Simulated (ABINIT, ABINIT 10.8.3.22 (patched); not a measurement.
# How the form of the self-energy moves the gap of RbCl (Pm-3m)

How much does the gap of RbCl (Pm-3m) depend on the approximation to the self-energy?

Main program and level: ABINIT 10.8.3.22 (patched build); LDA and many-body steps on it, plane waves.

## 1. Starting point

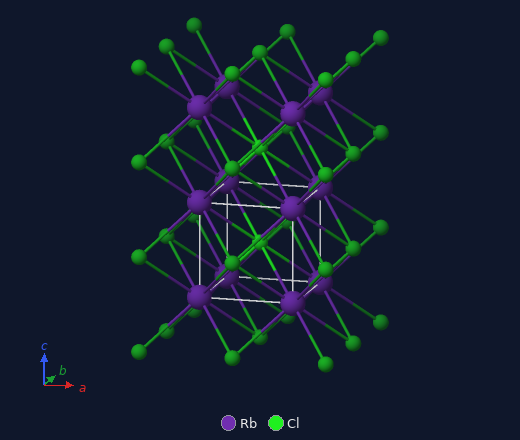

The cell as given, slightly off an axis (rubidium purple, chlorine green). 1×1×2 cells are drawn. Some periodic images of atoms are drawn too.

The cell and positions are those that the Materials Project relaxed with its own functionals (PBE, PBE+U or r2SCAN), kept fixed. This is not the form that RbCl usually takes at ambient conditions.

## 2. Empty states on the mesh, 2×2×2 mesh, 58 bands

This step: ABINIT 10.8.3.22 (patched build); DFT, LDA, plane waves, norm-conserving pseudopotentials.

The sums over transitions need many empty states on a uniform mesh; this step solves for them.

Contents of run.abi:

```
acell 3*1.0 Angstrom
rprim 
  3.935970510000 0.000000000000 0.000000000000
  0.000000000000 3.935970510000 0.000000000000
  0.000000000000 0.000000000000 3.935970510000
ntypat 2
znucl 37 17
natom 2
typat 1 2
xred 
  0.000000000000 0.000000000000 0.000000000000
  0.500000000000 0.500000000000 0.500000000000
pp_dirpath "pseudos"
pseudos "Rb.upf, Cl.upf"
ecut 24
ngkpt 2 2 2
nshiftk 1
shiftk 0 0 0
kptopt 1
chksymbreak 0
iscf -2
irdden 1
istwfk *1
nband 58
nbdbuf 4
tolwfr 1e-09
nstep 60
prtvol 0
indata_prefix "in"
outdata_prefix "out"
tmpdata_prefix "tmp"
```

Run with:

```console
$ abinit run.abi > log
```

Numbers of over 12 decimals in the logs are rounded to 6 here.

Output:

```text
.Version 10.8.3.22 of ABINIT. v10.8.2 released Aug 2026.

 Symmetries : space group Pm -3 m (#221); Bravais cP (primitive cubic)
[... echo of the input left out ...]
== DATASET  1 ==================================================================
-   mpi_nproc: 1, omp_nthreads: -1 (-1 if OMP is not activated)

--- !DatasetInfo
iteration_state: {dtset: 1, }
dimensions: {natom: 2, nkpt: 4, mband: 58, nsppol: 1, nspinor: 1, nspden: 1, mpw: 2360, }
cutoff_energies: {ecut:  24.0, pawecutdg:  -1.0, }
[...]
1.26632    1.32931    1.32931    1.32931    1.45226    1.45226    1.45226    1.48579
   1.48579    1.48579    1.49847    1.58265    1.58265    1.58265    1.63749    1.63749
   1.63755    1.66549
 prteigrs : prtvol=0 or 1, do not print more k-points.

== END DATASET(S) ==============================================================
================================================================================

 -outvars: echo values of variables after computation  --------
            nband          58
             nkpt           4
          spgroup         221
 [... the other variables as echoed above ...]

 Calculation completed.
```

The job ended after 12 s (1 MPI rank of Arm Neoverse V1, shared host; peak memory 0.06 GiB).

This step gave:

```
gap                                                           : 4.523 eV
k of the valence top                                          : 0.5, 0.5, 0
k of the conduction bottom                                    : 0, 0, 0
least direct gap                                              : 4.620 eV
k points computed                                             : 4
lowest point of the top converged band, above the valence top : 42.19 eV
```

On this mesh the gap is 4.523 eV.

The density comes from a self-consistent run that is not shown.

## 3. Screening, 2×2×2 mesh, 54 bands, screening to 122.5 eV

The RPA dielectric matrix is built and inverted for each q.

This step: RPA screening on LDA, plane waves, norm-conserving pseudopotentials.

run.abi, as its differences from that of step 2:

```diff
@@ -20,10 +20,11 @@
 chksymbreak 0
-iscf -2
-irdden 1
 istwfk *1
-nband 58
-nbdbuf 4
-tolwfr 1e-09
-nstep 60
-prtvol 0
+occopt 1
+irdwfk 1
+optdriver 3
+nband 54
+ecuteps 4.5
+inclvkb 2
+awtr 1
+symchi 1
 indata_prefix "in"
```

Run with:

```console
$ abinit run.abi > log
```

Output:

```text
.Version 10.8.3.22 of ABINIT. v10.8.2 released Aug 2026.

 Symmetries : space group Pm -3 m (#221); Bravais cP (primitive cubic)
[... echo of the input left out ...]
== DATASET  1 ==================================================================
-   mpi_nproc: 1, omp_nthreads: -1 (-1 if OMP is not activated)

--- !DatasetInfo
iteration_state: {dtset: 1, }
dimensions: {natom: 2, nkpt: 4, mband: 54, nsppol: 1, nspinor: 1, nspden: 1, mpw: 2360, }
cutoff_energies: {ecut:  24.0, pawecutdg:  -1.0, }
electrons: {nelect:   1.60000000E+01, charge:   0.00000000E+00, occopt:   1.00000000E+00, tsmear:   1.00000000E-02, }

 SCREENING: Calculation of the susceptibility and dielectric matrices

 Based on a program developped by R.W. Godby, V. Olevano, G. Onida, and L. Reining.
 Incorporated in ABINIT by V. Olevano, G.-M. Rignanese, and M. Torrent.
.Using double precision arithmetic ; gwpc =  8

[... cell and pseudopotentials left out ...]
--------------------------------------------------------------------------------

 ==== K-mesh for the wavefunctions ====
 Number of points in the irreducible wedge :     4
[... list of points left out ...]
 Together with 48 symmetry operations and time-reversal symmetry
 yields     8 points in the full Brillouin Zone.

 ==== Q-mesh for the screening function ====
 Number of points in the irreducible wedge :     4
[... list of points left out ...]
 Together with 48 symmetry operations and time-reversal symmetry
 yields     8 points in the full Brillouin Zone.

 setmesh: FFT mesh size selected  =    24x   24x   24
          total number of points  =        13824

 vcoul_init : cutoff-mode = AUXILIARY_FUNCTION
 q-points for optical limit:   1
     1)      0.000010    0.000020    0.000030

- screening: taking advantage of time-reversal symmetry
- Maximum band index for partially occupied states nbvw = 8
- Remaining bands to be divided among processors   nbcw = 46
- Number of bands treated by each node ~46

 Number of electrons calculated from density =   16.0000; Expected =   16.0000
 average of density, n =  0.038884
 r_s =    1.8311
 omega_plasma =   19.0213 [eV]

 calculating chi0 at frequencies [eV] :
  1    0.000000E+00    0.000000E+00
  2    0.000000E+00    1.902127E+01

--------------------------------------------------------------------------------
  q-point number  1        q = ( 0.000000, 0.000000, 0.000000) [r.l.u.]
--------------------------------------------------------------------------------
[... chi0 elements left out ...]
 For q-point:  0.000010 0.000020 0.000030
  dielectric constant =   3.0912
  dielectric constant without local fields =   3.5818

  Average fulfillment of the sum rule on Im[epsilon] for q-point    1 :     63.49  [%]
[... wings left out ...]
  q-point number  2        q = ( 0.500000, 0.000000, 0.000000) [r.l.u.]
--------------------------------------------------------------------------------
[... chi0 elements left out ...]
  Average fulfillment of the sum rule on Im[epsilon] for q-point    2 :     73.98  [%]

 [... 2 further q-points ...]
```

Wall time 4.7 s (1 MPI rank); peak memory 0.11 GiB.

This step gave:

```
ε∞ with local fields, on this mesh, along the program's q direction : 3.091
the same without local fields                                       : 3.582
plasma frequency                                                    : 19.02 eV
plane waves in the screening matrix                                 : 179
```

Local fields lower ε∞ by 14 %. On a Γ-centred mesh this coarse the value itself is usually too large, while a short band sum pulls it down.

## 4. G0W0, Godby-Needs plasmon pole

The self-energy is evaluated for the states that the input lists, and the levels follow from it, in one-shot runs by the linearised quasiparticle equation.

This step: G0W0 on LDA, plane waves, norm-conserving pseudopotentials.

run.abi, as its differences from that of step 3:

```diff
@@ -23,8 +23,17 @@
 irdwfk 1
-optdriver 3
+optdriver 4
 nband 54
+gwcalctyp 0
+ecutsigx 24
+symsigma 1
+nkptgw 2
+kptgw 
+  0.5000000000 0.5000000000 0.0000000000
+  0.0000000000 0.0000000000 0.0000000000
+bdgw 
+  6 10
+  6 11
 ecuteps 4.5
-inclvkb 2
-awtr 1
-symchi 1
+irdscr 1
+ppmodel 1
 indata_prefix "in"
```

Run with:

```console
$ abinit run.abi > log
```

Output:

```text
.Version 10.8.3.22 of ABINIT. v10.8.2 released Aug 2026.

 Symmetries : space group Pm -3 m (#221); Bravais cP (primitive cubic)
[... echo of the input left out ...]
== DATASET  1 ==================================================================
-   mpi_nproc: 1, omp_nthreads: -1 (-1 if OMP is not activated)

--- !DatasetInfo
iteration_state: {dtset: 1, }
dimensions: {natom: 2, nkpt: 4, mband: 54, nsppol: 1, nspinor: 1, nspden: 1, mpw: 2360, }
cutoff_energies: {ecut:  24.0, pawecutdg:  -1.0, }
electrons: {nelect:   1.60000000E+01, charge:   0.00000000E+00, occopt:   1.00000000E+00, tsmear:   1.00000000E-02, }

 SIGMA: Calculation of the GW corrections

 Based on a program developped by R.W. Godby, V. Olevano, G. Onida, and L. Reining.
 Incorporated in ABINIT by V. Olevano, G.-M. Rignanese, and M. Torrent.
.Using double precision arithmetic ; gwpc =  8

[... cell and pseudopotentials left out ...]
--------------------------------------------------------------------------------

 ==== K-mesh for the wavefunctions ====
 Number of points in the irreducible wedge :     4
[... list of points left out ...]
 Together with 48 symmetry operations and time-reversal symmetry
 yields     8 points in the full Brillouin Zone.

 ==== Q-mesh for screening function ====
 Number of points in the irreducible wedge :     4
[... list of points left out ...]
 Together with 48 symmetry operations and time-reversal symmetry
 yields     8 points in the full Brillouin Zone.

 vcoul_init : cutoff-mode = AUXILIARY_FUNCTION
 q-points for optical limit:   1
     1)      0.000010    0.000020    0.000030
 setmesh: FFT mesh size selected  =    36x   36x   36
          total number of points  =        46656

 Number of electrons calculated from density =   16.0000; Expected =   16.0000
 average of density, n =  0.038884
 r_s =    1.8311
 omega_plasma =   19.0213 [eV]

 === KS Band Gaps ===
  >>>> For spin  1
   Minimum direct gap =   4.6201 [eV], located at k-point      :   0.0000  0.0000  0.0000
   Fundamental gap    =   4.5235 [eV], Top of valence bands at :   0.5000  0.5000  0.0000
                                       Bottom of conduction at :   0.0000  0.0000  0.0000
 SIGMA fundamental parameters:
 PLASMON POLE MODEL  1
 number of plane-waves for SigmaX                 2325
 number of plane-waves for SigmaC and W            179
 number of plane-waves for wavefunctions          2325
 number of bands                                    54
 number of independent spin polarizations            1
 number of spinorial components                      1
 number of k-points in IBZ                           4
 number of q-points in IBZ                           4
 number of symmetry operations                      48
 number of k-points in BZ                            8
 number of q-points in BZ                            8
 number of frequencies for dSigma/dE                 9
 frequency step for dSigma/dE [eV]                0.25
 number of omega for Sigma on real axis              0
 max omega for Sigma on real axis  [eV]           0.00
 zcut for avoiding poles [eV]                     0.10

 EPSILON^-1 parameters (SCR file):
 dimension of the eps^-1 matrix on file            179
 dimension of the eps^-1 matrix used               179
 number of plane-waves for wavefunctions          2325
 number of bands                                    54
 number of q-points in IBZ                           4
 number of frequencies                               2
 number of real frequencies                          1
 number of imag frequencies                          1

 matrix elements of self-energy operator (all in [eV])

 Perturbative Calculation

--- !SelfEnergy_ee
iteration_state: {dtset: 1, }
kpoint     : [   0.500,    0.500,    0.000, ]
spin       : 1
KS_gap     :    5.838
QP_gap     :    8.727
Delta_QP_KS:    2.889
data: !SigmaeeData |
     Band     E0 <VxcDFT>   SigX SigC(E0)      Z dSigC/dE  Sig(E)    E-E0       E
        6  -1.325 -13.412 -17.767   2.633   0.801  -0.248 -14.792  -1.380  -2.705
        7  -1.325 -13.412 -17.767   2.633   0.801  -0.248 -14.792  -1.380  -2.705
        8  -0.461 -14.135 -18.527   2.700   0.801  -0.249 -15.490  -1.355  -1.816
        9   5.377  -8.187  -3.322  -3.075   0.858  -0.166  -6.652   1.534   6.911
       10   6.177  -8.822  -3.834  -3.058   0.856  -0.168  -7.170   1.652   7.830

--- !SelfEnergy_ee
iteration_state: {dtset: 1, }
kpoint     : [   0.000,    0.000,    0.000, ]
spin       : 1
KS_gap     :    4.620
QP_gap     :    7.368
Delta_QP_KS:    2.748
data: !SigmaeeData |
     Band     E0 <VxcDFT>   SigX SigC(E0)      Z dSigC/dE  Sig(E)    E-E0       E
        6  -0.557 -14.071 -18.435   2.678   0.801  -0.248 -15.422  -1.350  -1.908
        7  -0.557 -14.071 -18.435   2.678   0.801  -0.248 -15.422  -1.350  -1.908
        8  -0.557 -14.071 -18.435   2.678   0.801  -0.248 -15.422  -1.350  -1.908
        9   4.063  -8.425  -3.597  -3.194   0.855  -0.169  -7.028   1.397   5.460
       10   5.467  -8.181  -3.334  -3.003   0.858  -0.165  -6.599   1.582   7.049
       11   5.467  -8.181  -3.334  -3.003   0.858  -0.165  -6.599   1.582   7.049

== END DATASET(S) ==============================================================
================================================================================

 -outvars: echo values of variables after computation  --------
           etotal      0.0000000000E+00
            nband          54
             nkpt           4
          spgroup         221
 [... the other variables as echoed above ...]

 Calculation completed.
```

It took 6.9 s on 1 MPI rank; peak memory 0.13 GiB.

This step gave:

```
G0W0 gap on the points computed              : 7.276 eV
starting gap on the mesh                     : 4.523 eV
k of the valence top                         : 0.5, 0.5, 0
k of the conduction bottom                   : 0, 0, 0
Z at the valence top                         : 0.801
Z at the conduction bottom                   : 0.855
least direct G0W0 gap on the computed points : 7.368 eV
```

The gap on the mesh goes from 4.52 eV to 7.28 eV, a correction of +2.75 eV.

## 5. G0W0, Hybertsen-Louie plasmon pole

run.abi, as its differences from that of step 4:

```diff
@@ -37,3 +37,3 @@
 irdscr 1
-ppmodel 1
+ppmodel 2
 indata_prefix "in"
```

Run with:

```console
$ abinit run.abi > log
```

Output:

```text
.Version 10.8.3.22 of ABINIT. v10.8.2 released Aug 2026.

 Symmetries : space group Pm -3 m (#221); Bravais cP (primitive cubic)
[... echo of the input left out ...]
== DATASET  1 ==================================================================
-   mpi_nproc: 1, omp_nthreads: -1 (-1 if OMP is not activated)

--- !DatasetInfo
iteration_state: {dtset: 1, }
dimensions: {natom: 2, nkpt: 4, mband: 54, nsppol: 1, nspinor: 1, nspden: 1, mpw: 2360, }
cutoff_energies: {ecut:  24.0, pawecutdg:  -1.0, }
electrons: {nelect:   1.60000000E+01, charge:   0.00000000E+00, occopt:   1.00000000E+00, tsmear:   1.00000000E-02, }

 SIGMA: Calculation of the GW corrections

 Based on a program developped by R.W. Godby, V. Olevano, G. Onida, and L. Reining.
 Incorporated in ABINIT by V. Olevano, G.-M. Rignanese, and M. Torrent.
.Using double precision arithmetic ; gwpc =  8

[... cell and pseudopotentials left out ...]
--------------------------------------------------------------------------------

 ==== K-mesh for the wavefunctions ====
 Number of points in the irreducible wedge :     4
[... list of points left out ...]
 Together with 48 symmetry operations and time-reversal symmetry
 yields     8 points in the full Brillouin Zone.

 ==== Q-mesh for screening function ====
 Number of points in the irreducible wedge :     4
[... list of points left out ...]
 Together with 48 symmetry operations and time-reversal symmetry
 yields     8 points in the full Brillouin Zone.

 vcoul_init : cutoff-mode = AUXILIARY_FUNCTION
 q-points for optical limit:   1
     1)      0.000010    0.000020    0.000030
 setmesh: FFT mesh size selected  =    36x   36x   36
          total number of points  =        46656

 Number of electrons calculated from density =   16.0000; Expected =   16.0000
[...]
number of omega for Sigma on real axis              0
 max omega for Sigma on real axis  [eV]           0.00
 zcut for avoiding poles [eV]                     0.10

 EPSILON^-1 parameters (SCR file):
 dimension of the eps^-1 matrix on file            179
 dimension of the eps^-1 matrix used               179
 number of plane-waves for wavefunctions          2325
 number of bands                                    54
 number of q-points in IBZ                           4
 number of frequencies                               2
 number of real frequencies                          1
 number of imag frequencies                          1

 matrix elements of self-energy operator (all in [eV])

 Perturbative Calculation

--- !SelfEnergy_ee
iteration_state: {dtset: 1, }
kpoint     : [   0.500,    0.500,    0.000, ]
spin       : 1
KS_gap     :    5.838
QP_gap     :    8.965
Delta_QP_KS:    3.127
data: !SigmaeeData |
     Band     E0 <VxcDFT>   SigX SigC(E0)      Z dSigC/dE  Sig(E)    E-E0       E
        6  -1.325 -13.412 -17.767   2.328   0.851  -0.176 -15.135  -1.724  -3.049
        7  -1.325 -13.412 -17.767   2.328   0.851  -0.176 -15.135  -1.724  -3.049
        8  -0.461 -14.135 -18.527   2.402   0.849  -0.178 -15.824  -1.689  -2.150
[...]
--- !SelfEnergy_ee
iteration_state: {dtset: 1, }
kpoint     : [   0.000,    0.000,    0.000, ]
spin       : 1
KS_gap     :    4.620
QP_gap     :    7.595
Delta_QP_KS:    2.975
data: !SigmaeeData |
     Band     E0 <VxcDFT>   SigX SigC(E0)      Z dSigC/dE  Sig(E)    E-E0       E
[...]
10   5.467  -8.181  -3.334  -3.157   0.881  -0.135  -6.692   1.490   6.957
       11   5.467  -8.181  -3.334  -3.157   0.881  -0.135  -6.692   1.490   6.957

== END DATASET(S) ==============================================================
================================================================================

 -outvars: echo values of variables after computation  --------
           etotal      0.0000000000E+00
            nband          54
             nkpt           4
          spgroup         221
 [... the other variables as echoed above ...]

 Calculation completed.
```

Elapsed: 6.7 s, on 1 MPI rank; peak memory 0.13 GiB.

Numbers from this step:

- G0W0 gap on the points computed: 7.508 eV
- starting gap on the mesh: 4.523 eV
- k of the valence top: 0.5, 0.5, 0
- k of the conduction bottom: 0, 0, 0
- Z at the valence top: 0.849
- Z at the conduction bottom: 0.879
- least direct G0W0 gap on the computed points: 7.595 eV

Against G0W0 in ABINIT (2×2×2 mesh, 54 bands, screening to 122.5 eV, Godby-Needs plasmon pole), the gap moves by +0.232 eV.

## 6. G0W0, von der Linden-Horsch plasmon pole

run.abi, as its differences from that of step 5:

```diff
@@ -37,3 +37,3 @@
 irdscr 1
-ppmodel 2
+ppmodel 3
 indata_prefix "in"
```

Run with:

```console
$ abinit run.abi > log
```

Output:

```text
.Version 10.8.3.22 of ABINIT. v10.8.2 released Aug 2026.

 Symmetries : space group Pm -3 m (#221); Bravais cP (primitive cubic)
[... echo of the input left out ...]
== DATASET  1 ==================================================================
-   mpi_nproc: 1, omp_nthreads: -1 (-1 if OMP is not activated)

--- !DatasetInfo
iteration_state: {dtset: 1, }
dimensions: {natom: 2, nkpt: 4, mband: 54, nsppol: 1, nspinor: 1, nspden: 1, mpw: 2360, }
cutoff_energies: {ecut:  24.0, pawecutdg:  -1.0, }
[...]
Band     E0 <VxcDFT>   SigX SigC(E0)      Z dSigC/dE  Sig(E)    E-E0       E
[...]
10   5.467  -8.181  -3.334  -3.214   0.897  -0.114  -6.716   1.465   6.932
       11   5.467  -8.181  -3.334  -3.214   0.897  -0.114  -6.716   1.465   6.932

== END DATASET(S) ==============================================================
================================================================================

 -outvars: echo values of variables after computation  --------
           etotal      0.0000000000E+00
            nband          54
             nkpt           4
          spgroup         221
 [... the other variables as echoed above ...]

 Calculation completed.
```

Run time: 3.8 s. Hardware: 1 MPI rank; peak memory 0.13 GiB.

Numbers from this step:

```yaml
g0w0_gap_on_the_points_computed: 7.43 eV
starting_gap_on_the_mesh: 4.523 eV
k_of_the_valence_top: 0.5, 0.5, 0
k_of_the_conduction_bottom: 0, 0, 0
least_direct_g0w0_gap_on_the_computed_points: 7.525 eV
```

Against G0W0 in ABINIT (2×2×2 mesh, 54 bands, screening to 122.5 eV, Godby-Needs plasmon pole), the gap moves by +0.154 eV.

[end of part 1 of 3]

[Paths, hosts, dates, memory and timing lines, banners, echoed tables and standing remarks are left out of the program output.]

[Logs are printed without paths, hosts, clocks, repeated set-up lines and the standing remarks that a program may print on its own settings, such as how far it seeks lower states.]

[Runs of the session that timed out or met a known fault of the program may be left out.]

[Hosts, paths, dates, database ids (printed as entryN), source tags and the programs' standing remarks are cut or masked in the printed files.]

[G0W0 gaps are taken among the corrected bands and points alone; a level outside them can change the order at an edge.]

[Where the unnamed code stands beside ABINIT at settings called matched, ABINIT's density can come from a denser mesh and the files from another edition; pairs whose starting gaps differed by over 0.03 eV were left out, so agreement reads better than it is.]
